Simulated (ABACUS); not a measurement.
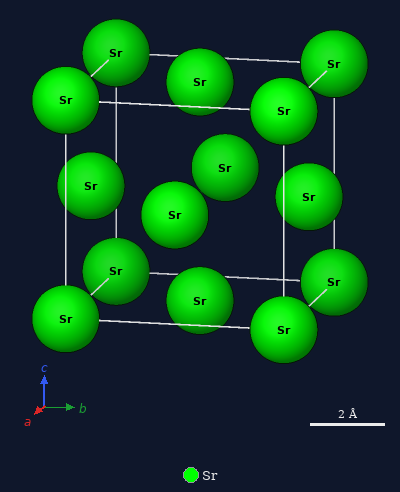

*The structure (spheres-only view of the cell 4 times as large as that of the calculation, set on its symmetry axes, seen slightly off an axis).*

# Run report: Sr, band-structure run

- system: Sr (1 atom in the cell)
- method: Kohn-Sham DFT of a periodic cell, r2SCAN, SG15 ONCV 1.2 PBE, no spin polarisation (ABACUS 3.10.1)

The structure derives from an entry of the Crystallography Open Database. It belongs to a series of runs on one base structure; here: bands on the converged density.

### Input file
```
INPUT_PARAMETERS
suffix              Sr
calculation         nscf
basis_type          pw
pseudo_dir          ./
symmetry            -1
dft_functional      MGGA_X_R2SCAN+MGGA_C_R2SCAN
ecutwfc             79.0
pseudo_rcut         10
nspin               1
nbands              15
ks_solver           dav
smearing_method     fd
smearing_sigma      0.00367493
scf_thr             1e-08
scf_nmax            100
mixing_type         broyden
mixing_beta         0.7
mixing_tau          1
init_chg            file
pw_diag_thr         1e-07
out_band            1
kpar                4
```

### File STRU
```
ATOMIC_SPECIES
Sr 87.6200 Sr_ONCV_PBE-1.2.upf

LATTICE_CONSTANT
1.8897261246

LATTICE_VECTORS
0.0000000000 3.0423500000 3.0423500000
3.0423500000 0.0000000000 3.0423500000
3.0423500000 3.0423500000 0.0000000000

ATOMIC_POSITIONS
Direct

Sr
0.0
1
0.0000000000 0.0000000000 0.0000000000 1 1 1
```

### File KPT
```
K_POINTS
12
Line
0.00000000 0.00000000 0.00000000 10 // G
0.50000000 0.00000000 0.50000000 10 // X
0.50000000 0.25000000 0.75000000 10 // W
0.37500000 0.37500000 0.75000000 10 // K
0.00000000 0.00000000 0.00000000 10 // G
0.50000000 0.50000000 0.50000000 10 // L
0.62500000 0.25000000 0.62500000 10 // U
0.50000000 0.25000000 0.75000000 10 // W
0.50000000 0.50000000 0.50000000 10 // L
0.37500000 0.37500000 0.75000000 1 // K
0.62500000 0.25000000 0.62500000 10 // U
0.50000000 0.00000000 0.50000000 1 // X
```

Machine: 4 threads of Intel Xeon @ 2.50GHz (Skylake/Cascade Lake), 16 GiB of memory available, shared host.

Run as:
```bash
OMP_NUM_THREADS=1 mpirun -np 4 abacus > log
```

### Log
```
ABACUS v3.10.1

               Atomic-orbital Based Ab-initio Computation at UStc

 ------------------------------------------------------------------------------------

 READING GENERAL INFORMATION
                           global_out_dir = OUT.Sr/
                           global_in_card = INPUT
                               pseudo_dir = ./
                              orbital_dir =
                                    DSIZE = 4
                                    GSIZE = 1

 READING UNITCELL INFORMATION
                                    ntype = 1
                  lattice constant (Bohr) = 1.88973
              lattice constant (Angstrom) = 1

 READING ATOM TYPE 1
                               atom label = Sr
                      L=0, number of zeta = 1
                      L=1, number of zeta = 1
                      L=2, number of zeta = 1
             number of atom for this type = 1

                        TOTAL ATOM NUMBER = 1
DIRECT COORDINATES
    atom                   x                   y                   z     mag                  vx                  vy                  vz
taud_Sr1            0.0000000000        0.0000000000        0.0000000000  0.0000        0.0000000000        0.0000000000        0.0000000000

                          Volume (Bohr^3) = 380.062
                             Volume (A^3) = 56.3193

 Lattice vectors: (Cartesian coordinate: in unit of a_0)
                   +0            +3.04235            +3.04235
             +3.04235                  +0            +3.04235
             +3.04235            +3.04235                  +0
 Reciprocal vectors: (Cartesian coordinate: in unit of 2 pi/a_0)
            -0.164347           +0.164347           +0.164347
            +0.164347           -0.164347           +0.164347
            +0.164347           +0.164347           -0.164347
 The esolver type has been set to : ksdft_pw

                PAO radial cut off (Bohr) = 10

 Read in pseudopotential file is Sr_ONCV_PBE-1.2.upf
                     pseudopotential type = NC
          exchange-correlation functional = PBE
                 nonlocal core correction = 0
                        valence electrons = 10
                                     lmax = 2
                           number of zeta = 0
                     number of projectors = 6
                           L of projector = 0
                           L of projector = 0
                           L of projector = 1
                           L of projector = 1
                           L of projector = 2
                           L of projector = 2
 XC functional updated to : MGGA_X_R2SCAN+MGGA_C_R2SCAN
          exchange-correlation functional = MGGA_X_R2SCAN+MGGA_C_R2SCAN
     initial pseudo atomic orbital number = 0

 SETUP THE ELECTRONS NUMBER
            electron number of element Sr = 10
      total electron number of element Sr = 10
            AUTOSET number of electrons:  = 10
                           occupied bands = 5
                                   NBANDS = 15
                                   NLOCAL = 9

%%%%%%%%%%%%%%%%%%%%%%%%%%%%%%%%%%%%%%%%%%%%%%%%%%%%%%%%%%%%%%%%%%%%%%%%%%%%%%%%%%%%%%%%%%%%%%%%%%%%%%%%%%
 Warning: the number of valence electrons in pseudopotential > 2 for Sr: [Kr] 5s2
 Pseudopotentials with additional electrons can yield (more) accurate outcomes, but may be less efficient.
 If you're confident that your chosen pseudopotential is appropriate, you can safely ignore this warning.
%%%%%%%%%%%%%%%%%%%%%%%%%%%%%%%%%%%%%%%%%%%%%%%%%%%%%%%%%%%%%%%%%%%%%%%%%%%%%%%%%%%%%%%%%%%%%%%%%%%%%%%%%%

 SETUP THE PLANE WAVE BASIS
 energy cutoff for charge/potential (unit:Ry) = 316
            fft grid for charge/potential = [ 45, 45, 45 ]
                        fft grid division = [ 1, 1, 1 ]
        big fft grid for charge/potential = [ 45, 45, 45 ]
                                     nbxx = 91125
                                     nrxx = 91125

 SETUP PLANE WAVES FOR CHARGE/POTENTIAL
                    number of plane waves = 35845
                         number of sticks = 1417

 PARALLEL PW FOR CHARGE/POTENTIAL
     PROC   COLUMNS(POT)             PW
        1           1417          35845
 --------------- sum -------------------
        1           1417          35845
                            number of |g| = 354
                                  max |g| = 28.5224
                                  min |g| = 0

----------- Double Check Mixing Parameters Begin ------------
mixing_type: broyden
mixing_beta: 0.7
mixing_gg0: 1
mixing_gg0_min: 0.1
mixing_ndim: 8
----------- Double Check Mixing Parameters End ------------

 SETUP K-POINTS
                                    nspin = 1
                                   nkstot = 102
K-POINTS DIRECT COORDINATES
 KPOINTS    DIRECT_X    DIRECT_Y    DIRECT_Z  WEIGHT
       1  0.00000000  0.00000000  0.00000000  1.0000
       2  0.05000000  0.00000000  0.05000000  1.0000
       3  0.10000000  0.00000000  0.10000000  1.0000
       4  0.15000000  0.00000000  0.15000000  1.0000
       5  0.20000000  0.00000000  0.20000000  1.0000
       6  0.25000000  0.00000000  0.25000000  1.0000
       7  0.30000000  0.00000000  0.30000000  1.0000
       8  0.35000000  0.00000000  0.35000000  1.0000
       9  0.40000000  0.00000000  0.40000000  1.0000
      10  0.45000000  0.00000000  0.45000000  1.0000
      11  0.50000000  0.00000000  0.50000000  1.0000
      12  0.50000000  0.02500000  0.52500000  1.0000
      13  0.50000000  0.05000000  0.55000000  1.0000
      14  0.50000000  0.07500000  0.57500000  1.0000
      15  0.50000000  0.10000000  0.60000000  1.0000
      16  0.50000000  0.12500000  0.62500000  1.0000
      17  0.50000000  0.15000000  0.65000000  1.0000
      18  0.50000000  0.17500000  0.67500000  1.0000
      19  0.50000000  0.20000000  0.70000000  1.0000
      20  0.50000000  0.22500000  0.72500000  1.0000
      21  0.50000000  0.25000000  0.75000000  1.0000
      22  0.48750000  0.26250000  0.75000000  1.0000
      23  0.47500000  0.27500000  0.75000000  1.0000
      24  0.46250000  0.28750000  0.75000000  1.0000
      25  0.45000000  0.30000000  0.75000000  1.0000
      26  0.43750000  0.31250000  0.75000000  1.0000
      27  0.42500000  0.32500000  0.75000000  1.0000
      28  0.41250000  0.33750000  0.75000000  1.0000
      29  0.40000000  0.35000000  0.75000000  1.0000
      30  0.38750000  0.36250000  0.75000000  1.0000
[... 72 further k points ...]

           k-point number in this process = 26
       minimum distributed K point number = 25

[... K-POINTS CARTESIAN COORDINATES: 26 rows ...]

[... K-POINTS DIRECT COORDINATES: 26 rows ...]

 SETUP PLANE WAVES FOR WAVE FUNCTIONS
     energy cutoff for wavefunc (unit:Ry) = 79
              fft grid for wave functions = [ 45, 45, 45 ]
                    number of plane waves = 5577
                         number of sticks = 421

 PARALLEL PW FOR WAVE FUNCTIONS
     PROC   COLUMNS(POT)             PW
        1            421           5577
 --------------- sum -------------------
        1            421           5577

 SETUP NONLOCAL PSEUDOPOTENTIALS IN PLANE WAVE BASIS
 Sr non-local projectors:
 projector 1 L=0
 projector 2 L=0
 projector 3 L=1
 projector 4 L=1
 projector 5 L=2
 projector 6 L=2
      TOTAL NUMBER OF NONLOCAL PROJECTORS = 18

 Init Non-Local PseudoPotential table :
 Init Non-Local-Pseudopotential done.

                                     npwx = 4573

 -------------------------------------------
 NONSELF-CONSISTENT
 -------------------------------------------
                                 init_chg = file
 try to read charge from file
 Read in the charge density: OUT.Sr//Sr-CHARGE-DENSITY.restart
 try to read kinetic energy density from file
 Read in the kinetic energy density: OUT.Sr//Sr-TAU-DENSITY.restart

 PW ALGORITHM --------------- ION=   1  ELEC=   1--------------------------------
 k(1/102) Iter steps (avg)=11 threshold=1e-07
 k(2/102) Iter steps (avg)=12 threshold=1e-07
 k(3/102) Iter steps (avg)=18 threshold=1e-07
 k(4/102) Iter steps (avg)=19 threshold=1e-07
 k(5/102) Iter steps (avg)=17 threshold=1e-07
 k(6/102) Iter steps (avg)=15 threshold=1e-07
 k(7/102) Iter steps (avg)=15 threshold=1e-07
 k(8/102) Iter steps (avg)=16 threshold=1e-07
 k(9/102) Iter steps (avg)=15 threshold=1e-07
 k(10/102) Iter steps (avg)=16 threshold=1e-07
 k(11/102) Iter steps (avg)=17 threshold=1e-07
 k(12/102) Iter steps (avg)=17 threshold=1e-07
 k(13/102) Iter steps (avg)=17 threshold=1e-07
 k(14/102) Iter steps (avg)=16 threshold=1e-07
 k(15/102) Iter steps (avg)=17 threshold=1e-07
 k(16/102) Iter steps (avg)=18 threshold=1e-07
 k(17/102) Iter steps (avg)=19 threshold=1e-07
 k(18/102) Iter steps (avg)=19 threshold=1e-07
 k(19/102) Iter steps (avg)=20 threshold=1e-07
 k(20/102) Iter steps (avg)=19 threshold=1e-07
 k(21/102) Iter steps (avg)=21 threshold=1e-07
 k(22/102) Iter steps (avg)=22 threshold=1e-07
 k(23/102) Iter steps (avg)=20 threshold=1e-07
 k(24/102) Iter steps (avg)=20 threshold=1e-07
 k(25/102) Iter steps (avg)=21 threshold=1e-07
 k(26/102) Iter steps (avg)=18 threshold=1e-07
[... levels at 26 k points of this process ...]

 Density error is 0.00000000000
                          Error Threshold = 1.00000000000e-07
----------------------------------------------------------
     Energy           Rydberg                 eV
----------------------------------------------------------
 E_KohnSham     -62.2593217120       -847.0815288978
 E_KS(sigma->0) -62.2581651358       -847.0657928720
 E_Harris       -62.2593217120       -847.0815288978
 E_band         -10.6643351474       -145.0957233857
 E_one_elec     -28.5227740003       -388.0722491708
 E_Hartree      14.7551573576        200.7542149494
 E_xc           -8.6155357730        -117.2203778355
 E_Ewald        -39.8738561439       -542.5116447893
 E_entropy(-TS) -0.0023131523        -0.0314720516
 E_descf        0.0000000000         0.0000000000
 E_exx          0.0000000000         0.0000000000
 E_Fermi        0.3605440295         4.9054531806
----------------------------------------------------------

 charge density convergence is achieved
 final etot is -847.08152890 eV
 EFERMI = 4.9054531806 eV

 STATE ENERGY(eV) AND OCCUPATIONS    NSPIN == 1
 1/26 kpoint (Cartesian) = 0.0000 0.0000 0.0000 (4573 pws)
       1       -33.3012      0.0196078
       2       -14.3137      0.0196078
       3       -14.3137      0.0196078
       4       -14.3137      0.0196078
       5        1.03704      0.0196078
       6        7.64591    3.08400e-26
       7        7.64591    3.08400e-26
       8        7.64591    3.08400e-26
       9        9.18834    1.23515e-39
      10        9.18834    1.23514e-39
      11        12.2808    1.70360e-66
      12        14.4919    1.06163e-85
      13        14.4919    1.06162e-85
      14        14.4919    1.06162e-85
      15        16.4236        0.00000

 2/26 kpoint (Cartesian) = 0.0000 0.016435 0.0000 (4545 pws)
       1       -33.3008      0.0196078
       2       -14.3184      0.0196078
       3       -14.3154      0.0196078
       4       -14.3154      0.0196078
       5        1.09294      0.0196078
       6        7.54937    2.12645e-25
       7        7.67043    1.88853e-26
       8        7.67043    1.88853e-26
       9        9.08006    1.07710e-38
      10        9.21017    7.98303e-40
      11        12.4409    6.92902e-68
      12        14.3047    4.48225e-84
      13        14.5218    5.83703e-86
      14        14.5218    5.83702e-86
      15        16.8555        0.00000

 3/26 kpoint (Cartesian) = 0.0000 0.032869 0.0000 (4525 pws)
       1       -33.2995      0.0196078
       2       -14.3320      0.0196078
       3       -14.3203      0.0196078
       4       -14.3203      0.0196078
       5        1.25868      0.0196078
       6        7.29747    3.27846e-23
       7        7.74498    4.25187e-27
       8        7.74498    4.25187e-27
       9        8.77511    4.79738e-36
      10        9.27448    2.20569e-40
      11        12.8808    1.04659e-71
      12        14.0456    7.98598e-82
      13        14.5848    1.65464e-86
      14        14.5848    1.65464e-86
      15        17.7673        0.00000

 4/26 kpoint (Cartesian) = 0.0000 0.049304 0.0000 (4520 pws)
       1       -33.2976      0.0196078
       2       -14.3529      0.0196078
       3       -14.3280      0.0196078
       4       -14.3280      0.0196078
       5        1.52827      0.0196078
       6        6.96475    2.54437e-20
       7        7.87228    3.33359e-28
       8        7.87228    3.33359e-28
       9        8.32991    3.53125e-32
      10        9.37773    2.79736e-41
      11        13.5171    3.10645e-77
      12        13.9426    6.25731e-81
      13        14.5896    1.50414e-86
      14        14.5896    1.50414e-86
      15        17.5978        0.00000

 5/26 kpoint (Cartesian) = 0.0000 0.065739 0.0000 (4536 pws)
       1       -33.2952      0.0196078
       2       -14.3788      0.0196078
       3       -14.3376      0.0196078
       4       -14.3376      0.0196078
       5        1.89131      0.0196078
       6        6.61308    2.88541e-17
       7        7.81819    9.83395e-28
       8        8.05608    8.44181e-30
       9        8.05608    8.44181e-30
      10        9.51366    1.84529e-42
      11        14.0135    1.51628e-81
      12        14.2714    8.72506e-84
      13        14.3896    8.21377e-85
      14        14.3896    8.21377e-85
      15        16.3653        0.00000

 6/26 kpoint (Cartesian) = 0.0000 0.082173 0.0000 (4552 pws)
       1       -33.2924      0.0196078
       2       -14.4069      0.0196078
       3       -14.3483      0.0196078
       4       -14.3483      0.0196078
       5        2.33201      0.0196078
       6        6.28118    2.20309e-14
       7        7.30522    2.80759e-23
       8        8.30039    6.37372e-32
       9        8.30039    6.37372e-32
      10        9.67290    7.63687e-44
      11        13.9186    1.01293e-80
      12        13.9186    1.01293e-80
      13        14.2183    2.52346e-83
      14        15.0767        0.00000
      15        15.1328        0.00000

[... levels at 20 further k points ...]

 --------------------------------------------
 !FINAL_ETOT_IS -847.0815288977650 eV
 --------------------------------------------

 Output bands in file: OUT.Sr/BANDS_1.dat
```

### Standard output
```
ABACUS v3.10.1

               Atomic-orbital Based Ab-initio Computation at UStc

 dft_functional readin is: MGGA_X_R2SCAN+MGGA_C_R2SCAN
 dft_functional in pseudopot file is: PBE
 Please make sure this is what you need

%%%%%%%%%%%%%%%%%%%%%%%%%%%%%%%%%%%%%%%%%%%%%%%%%%%%%%%%%%%%%%%%%%%%%%%%%%%%%%%%%%%%%%%%%%%%%%%%%%%%%%%%%
 Warning: the number of valence electrons in pseudopotential > 2 for Sr: [Kr] 5s2
 Pseudopotentials with additional electrons can yield (more) accurate outcomes, but may be less efficient.
 If you're confident that your chosen pseudopotential is appropriate, you can safely ignore this warning.
%%%%%%%%%%%%%%%%%%%%%%%%%%%%%%%%%%%%%%%%%%%%%%%%%%%%%%%%%%%%%%%%%%%%%%%%%%%%%%%%%%%%%%%%%%%%%%%%%%%%%%%%%

 UNIFORM GRID DIM        : 45 * 45 * 45
 UNIFORM GRID DIM(BIG)   : 45 * 45 * 45
func,idMGGA_X_R2SCAN 497
func,idMGGA_C_R2SCAN 498
 ---------------------------------------------------------
 ---------------------------------------------------------
 SPIN    KPOINTS         PROCESSORS  THREADS
 1       102             4           4
 ---------------------------------------------------------
 Use plane wave basis
 ---------------------------------------------------------
 ELEMENT NATOM       XC
 Sr      1
 ---------------------------------------------------------
 Initial plane wave basis and FFT box
 ---------------------------------------------------------
 -------------------------------------------
 NONSELF-CONSISTENT :
 -------------------------------------------
 START CHARGE      : file
 ITER       ETOT/eV          EDIFF/eV         DRHO         DKIN     TIME/s
 DA1     -8.47081529e+02   0.00000000e+00   0.0000e+00   0.0000e+00  49.65
```

### Summary

| quantity | value |
| --- | --- |
| outcome | converged |
| space group (tolerance 0.01 Å) | Fm-3m (225) |
| electrons treated | 10 |
| Fermi energy of the self-consistent step | 4.817 eV |
| wall time | 50 s (CPU time 3.3 min) |
| peak memory | 0.44 GiB |
